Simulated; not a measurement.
Molecular dynamics, with input and output: CH5AlN2 (part 1 of 2)

The run: molecular dynamics of CH5AlN2. Method and program: RKS r2SCAN-d3bjatm/def2-SVP.

The geometry comes from this level: PBE0-D4/def2-TZVP. Figures and captions count atoms from 1; the log counts them from 0 in places.

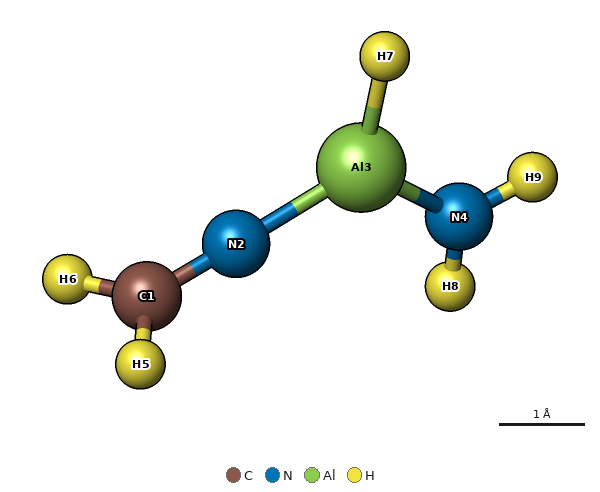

**Figure 1.** The input geometry (ball-and-stick view, seen at a tilt; atoms are numbered from 1 in the order of the input). Sticks mark near contacts.

Input
```yaml
crystal:
  periodic: [false, false, false]
  atoms:
    - {symbol: C, position_ang: [-0.060988, 2.007392, -0.790875]}
    - {symbol: N, position_ang: [0.228357, 0.891185, -0.330708]}
    - {symbol: Al, position_ang: [0.677888, -0.670063, 0.323902]}
    - {symbol: N, position_ang: [-0.582347, -1.861172, 0.659227]}
    - {symbol: H, position_ang: [-0.287068, 2.876243, -0.150080]}
    - {symbol: H, position_ang: [-0.113189, 2.210562, -1.873750]}
    - {symbol: H, position_ang: [2.194999, -0.989969, 0.602579]}
    - {symbol: H, position_ang: [-1.569037, -1.733394, 0.508512]}
    - {symbol: H, position_ang: [-0.400114, -2.777184, 1.034193]}
basis:
  gaussian: {orbitals: def2-SVP}
hamiltonian: {xc: {name: r2SCAN}, dispersion: d3bjatm}
md: {timestep: 2 fs, n_steps: 50, ensemble: nvt_langevin, temperature: 300, initial_velocities: maxwell_boltzmann, friction: 0.01, seed: 244}
```

Launch command:
```bash
dft run in.yaml --threads 2 --pin off --events-out ev --progress --plain --max-ram 4352MiB
```

What the program printed
```
Functional definition: r2SCAN
  name "r2SCAN"
  cite "Furness, Kaplan, Ning, Perdew & Sun, J. Phys. Chem. Lett. 11, 8208 (2020) doi:10.1021/acs.jpclett.0c02405"
  cite "Furness, Kaplan, Ning, Perdew & Sun, J. Phys. Chem. Lett. 11, 9248 (2020) doi:10.1021/acs.jpclett.0c03077"
  parent r2scan
  parameter k0 = 0.174
  parameter k1 = 0.065
  parameter a1 = 4.9479
  exchange = r2scan_x(k0 = k0, k1 = k1, a1 = a1)
  correlation = r2scan_c
985 factors; their error is unknown
mean field evaluation 1: about -10675.3151 eV, gradient 7.7e1 eV
mean field evaluation 2: about -10645.5098 eV, gradient 1.3e2 eV
mean field evaluation 4: about -10687.4229 eV, gradient 1.3e1 eV
mean field evaluation 8: about -10687.8438 eV, gradient 1.7e-1 eV
mean field evaluation 16: about -10687.7958 eV, gradient 4.8e-5 eV
mean field -10687.79581742 eV, -392.7692518421 hartree, gradient 4.8e-5 eV, S^2 0.000000; 0 other end points of the search recorded, 0 dependent functions left out
the calculation of the forces begins
reference -10687.79582909 eV, -392.7692522709 hartree; 19, 19 occupied and 66, 66 virtual orbitals, 985 factors
md step     0: t =     0.00 fs  T =   266.7 K  F+E_penalty+E_count = -10687.83619142 eV  E_kin = 0.310224 eV  (27 SCF iters)
these checks for a lower state are left out or cut short: starts, cluster_reference, orbital_swaps, neighbouring_geometries, increment
985 factors; their error is unknown
mean field -10687.63640242 eV, -392.7633934487 hartree, gradient 1.4e-5 eV, S^2 0.000000; 0 other end points of the search recorded, 0 dependent functions left out
the calculation of the forces begins
reference -10687.63641410 eV, -392.7633938780 hartree; 19, 19 occupied and 66, 66 virtual orbitals, 985 factors
md step     1: t =     2.00 fs  T =   204.5 K  F+E_penalty+E_count = -10687.67669782 eV  E_kin = 0.237864 eV  (31 SCF iters, 3 dispersion substeps)
[... from here on the SCF iterations and repeated set-up lines of each step are left out, up to the last step ...]
md step     2: t =     4.00 fs  T =   200.5 K  F+E_penalty+E_count = -10687.67335493 eV  E_kin = 0.233302 eV  (31 SCF iters, 3 dispersion substeps)
md step     3: t =     6.00 fs  T =   211.5 K  F+E_penalty+E_count = -10687.67803377 eV  E_kin = 0.246060 eV  (31 SCF iters, 3 dispersion substeps)
md step     4: t =     8.00 fs  T =   205.1 K  F+E_penalty+E_count = -10687.69103267 eV  E_kin = 0.238649 eV  (31 SCF iters, 3 dispersion substeps)
md step     5: t =    10.00 fs  T =   171.5 K  F+E_penalty+E_count = -10687.59821130 eV  E_kin = 0.199475 eV  (31 SCF iters, 3 dispersion substeps)
md step     6: t =    12.00 fs  T =   211.2 K  F+E_penalty+E_count = -10687.68521502 eV  E_kin = 0.245660 eV  (31 SCF iters, 3 dispersion substeps)
md step     7: t =    14.00 fs  T =   166.1 K  F+E_penalty+E_count = -10687.63269301 eV  E_kin = 0.193269 eV  (31 SCF iters, 3 dispersion substeps)
md step     8: t =    16.00 fs  T =   170.7 K  F+E_penalty+E_count = -10687.60189687 eV  E_kin = 0.198533 eV  (31 SCF iters, 3 dispersion substeps)
md step     9: t =    18.00 fs  T =   204.4 K  F+E_penalty+E_count = -10687.66456203 eV  E_kin = 0.237817 eV  (31 SCF iters, 3 dispersion substeps)
md step    10: t =    20.00 fs  T =   135.5 K  F+E_penalty+E_count = -10687.52603451 eV  E_kin = 0.157650 eV  (30 SCF iters, 3 dispersion substeps)
md step    11: t =    22.00 fs  T =   204.1 K  F+E_penalty+E_count = -10687.66464127 eV  E_kin = 0.237395 eV  (31 SCF iters, 3 dispersion substeps)
md step    12: t =    24.00 fs  T =   159.3 K  F+E_penalty+E_count = -10687.54913680 eV  E_kin = 0.185300 eV  (31 SCF iters, 3 dispersion substeps)
md step    13: t =    26.00 fs  T =   205.2 K  F+E_penalty+E_count = -10687.59259148 eV  E_kin = 0.238735 eV  (31 SCF iters, 3 dispersion substeps)
md step    14: t =    28.00 fs  T =   192.4 K  F+E_penalty+E_count = -10687.61732882 eV  E_kin = 0.223808 eV  (31 SCF iters, 3 dispersion substeps)
md step    15: t =    30.00 fs  T =   249.4 K  F+E_penalty+E_count = -10687.67718836 eV  E_kin = 0.290141 eV  (31 SCF iters, 3 dispersion substeps)
md step    16: t =    32.00 fs  T =   232.1 K  F+E_penalty+E_count = -10687.54718707 eV  E_kin = 0.269997 eV  (31 SCF iters, 3 dispersion substeps)
md step    17: t =    34.00 fs  T =   326.8 K  F+E_penalty+E_count = -10687.72529580 eV  E_kin = 0.380193 eV  (29 SCF iters, 3 dispersion substeps)
md step    18: t =    36.00 fs  T =   191.1 K  F+E_penalty+E_count = -10687.54909031 eV  E_kin = 0.222367 eV  (31 SCF iters, 3 dispersion substeps)
md step    19: t =    38.00 fs  T =   239.1 K  F+E_penalty+E_count = -10687.61170661 eV  E_kin = 0.278118 eV  (32 SCF iters, 3 dispersion substeps)
md step    20: t =    40.00 fs  T =   244.0 K  F+E_penalty+E_count = -10687.61452851 eV  E_kin = 0.283867 eV  (31 SCF iters, 3 dispersion substeps)
md step    21: t =    42.00 fs  T =   194.4 K  F+E_penalty+E_count = -10687.57643767 eV  E_kin = 0.226181 eV  (31 SCF iters, 3 dispersion substeps)
md step    22: t =    44.00 fs  T =   229.4 K  F+E_penalty+E_count = -10687.67109368 eV  E_kin = 0.266898 eV  (31 SCF iters, 3 dispersion substeps)
md step    23: t =    46.00 fs  T =   187.3 K  F+E_penalty+E_count = -10687.63528984 eV  E_kin = 0.217848 eV  (31 SCF iters, 3 dispersion substeps)
md step    24: t =    48.00 fs  T =   186.7 K  F+E_penalty+E_count = -10687.66908646 eV  E_kin = 0.217165 eV  (31 SCF iters, 3 dispersion substeps)
md step    25: t =    50.00 fs  T =   203.0 K  F+E_penalty+E_count = -10687.68746131 eV  E_kin = 0.236129 eV  (30 SCF iters, 3 dispersion substeps)
md step    26: t =    52.00 fs  T =   173.6 K  F+E_penalty+E_count = -10687.67398910 eV  E_kin = 0.201970 eV  (30 SCF iters, 3 dispersion substeps)
md step    27: t =    54.00 fs  T =   167.8 K  F+E_penalty+E_count = -10687.66453756 eV  E_kin = 0.195166 eV  (31 SCF iters, 3 dispersion substeps)
md step    28: t =    56.00 fs  T =   193.2 K  F+E_penalty+E_count = -10687.70512920 eV  E_kin = 0.224797 eV  (30 SCF iters, 3 dispersion substeps)
md step    29: t =    58.00 fs  T =   169.0 K  F+E_penalty+E_count = -10687.65848731 eV  E_kin = 0.196614 eV  (31 SCF iters, 3 dispersion substeps)
md step    30: t =    60.00 fs  T =   196.5 K  F+E_penalty+E_count = -10687.70967130 eV  E_kin = 0.228559 eV  (32 SCF iters, 3 dispersion substeps)
md step    31: t =    62.00 fs  T =   185.8 K  F+E_penalty+E_count = -10687.67698858 eV  E_kin = 0.216091 eV  (31 SCF iters, 3 dispersion substeps)
md step    32: t =    64.00 fs  T =   171.9 K  F+E_penalty+E_count = -10687.61860191 eV  E_kin = 0.200005 eV  (31 SCF iters, 3 dispersion substeps)
md step    33: t =    66.00 fs  T =   154.7 K  F+E_penalty+E_count = -10687.64598486 eV  E_kin = 0.179973 eV  (30 SCF iters, 3 dispersion substeps)
md step    34: t =    68.00 fs  T =   180.4 K  F+E_penalty+E_count = -10687.67298217 eV  E_kin = 0.209889 eV  (31 SCF iters, 3 dispersion substeps)
md step    35: t =    70.00 fs  T =   191.8 K  F+E_penalty+E_count = -10687.66060647 eV  E_kin = 0.223122 eV  (32 SCF iters, 3 dispersion substeps)
md step    36: t =    72.00 fs  T =   189.0 K  F+E_penalty+E_count = -10687.66091840 eV  E_kin = 0.219863 eV  (30 SCF iters, 3 dispersion substeps)
md step    37: t =    74.00 fs  T =   215.7 K  F+E_penalty+E_count = -10687.68772819 eV  E_kin = 0.250922 eV  (31 SCF iters, 3 dispersion substeps)
md step    38: t =    76.00 fs  T =   169.0 K  F+E_penalty+E_count = -10687.62838510 eV  E_kin = 0.196599 eV  (31 SCF iters, 3 dispersion substeps)
md step    39: t =    78.00 fs  T =   216.5 K  F+E_penalty+E_count = -10687.72142985 eV  E_kin = 0.251861 eV  (29 SCF iters, 3 dispersion substeps)
md step    40: t =    80.00 fs  T =   172.9 K  F+E_penalty+E_count = -10687.66977192 eV  E_kin = 0.201164 eV  (30 SCF iters, 3 dispersion substeps)
md step    41: t =    82.00 fs  T =   204.6 K  F+E_penalty+E_count = -10687.71234609 eV  E_kin = 0.238060 eV  (31 SCF iters, 3 dispersion substeps)
md step    42: t =    84.00 fs  T =   228.5 K  F+E_penalty+E_count = -10687.72132788 eV  E_kin = 0.265843 eV  (31 SCF iters, 3 dispersion substeps)
md step    43: t =    86.00 fs  T =   207.7 K  F+E_penalty+E_count = -10687.69351091 eV  E_kin = 0.241599 eV  (31 SCF iters, 3 dispersion substeps)
md step    44: t =    88.00 fs  T =   194.3 K  F+E_penalty+E_count = -10687.65991363 eV  E_kin = 0.226045 eV  (32 SCF iters, 3 dispersion substeps)
md step    45: t =    90.00 fs  T =   185.2 K  F+E_penalty+E_count = -10687.66480818 eV  E_kin = 0.215446 eV  (31 SCF iters, 3 dispersion substeps)
md step    46: t =    92.00 fs  T =   120.6 K  F+E_penalty+E_count = -10687.59307424 eV  E_kin = 0.140251 eV  (31 SCF iters, 3 dispersion substeps)
md step    47: t =    94.00 fs  T =   198.2 K  F+E_penalty+E_count = -10687.67254666 eV  E_kin = 0.230625 eV  (29 SCF iters, 3 dispersion substeps)
md step    48: t =    96.00 fs  T =   184.5 K  F+E_penalty+E_count = -10687.63975112 eV  E_kin = 0.214608 eV  (30 SCF iters, 3 dispersion substeps)
md step    49: t =    98.00 fs  T =   157.5 K  F+E_penalty+E_count = -10687.59437414 eV  E_kin = 0.183188 eV  (29 SCF iters, 3 dispersion substeps)
these checks for a lower state are left out or cut short: starts, cluster_reference, orbital_swaps, neighbouring_geometries, increment
985 factors; their error is unknown
mean field -10687.67180891 eV, -392.7646946134 hartree, gradient 1.0e-5 eV, S^2 0.000000; 0 other end points of the search recorded, 0 dependent functions left out
the calculation of the forces begins
reference -10687.67182059 eV, -392.7646950426 hartree; 19, 19 occupied and 66, 66 virtual orbitals, 985 factors
985 factors; their error is unknown
mean field evaluation 416: about -10687.7124 eV, gradient 1.2e0 eV
mean field -10687.67180891 eV, -392.7646946134 hartree, gradient 1.4e-5 eV, S^2 0.000000; 1 other end points of the search recorded, 0 dependent functions left out
the calculation of the forces begins
reference -10687.67182059 eV, -392.7646950426 hartree; 19, 19 occupied and 66, 66 virtual orbitals, 985 factors
md step    50: t =   100.00 fs  T =   195.8 K  F+E_penalty+E_count = -10687.71222289 eV  E_kin = 0.227781 eV  (28 SCF iters, 3 dispersion substeps)
```

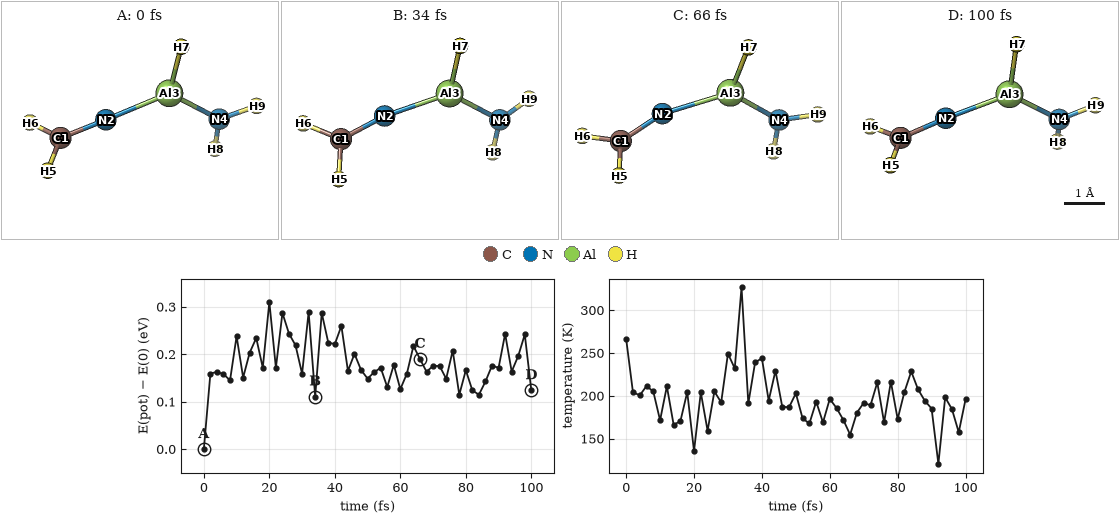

**Figure 2.** Frames of the molecular dynamics (ball-and-stick, seen at a tilt) above the curves, on which the letters mark them. The trajectory kept here has 51 frames over 100 fs. The temperature starts at 267 K, ranges from 121 to 327 K and averages 186 K over the second half. The potential energy ends 0.124 eV above its first value. After an unweighted best fit of the last frame on the first, the root-mean-square displacement is 0.13 Å, and H8 has moved furthest (0.23 Å).

Time and hardware: the run behind this (9 atoms in its input) took 1.9 min on 2 threads of Arm Neoverse V1. The host was shared with other jobs. The program was a development build.
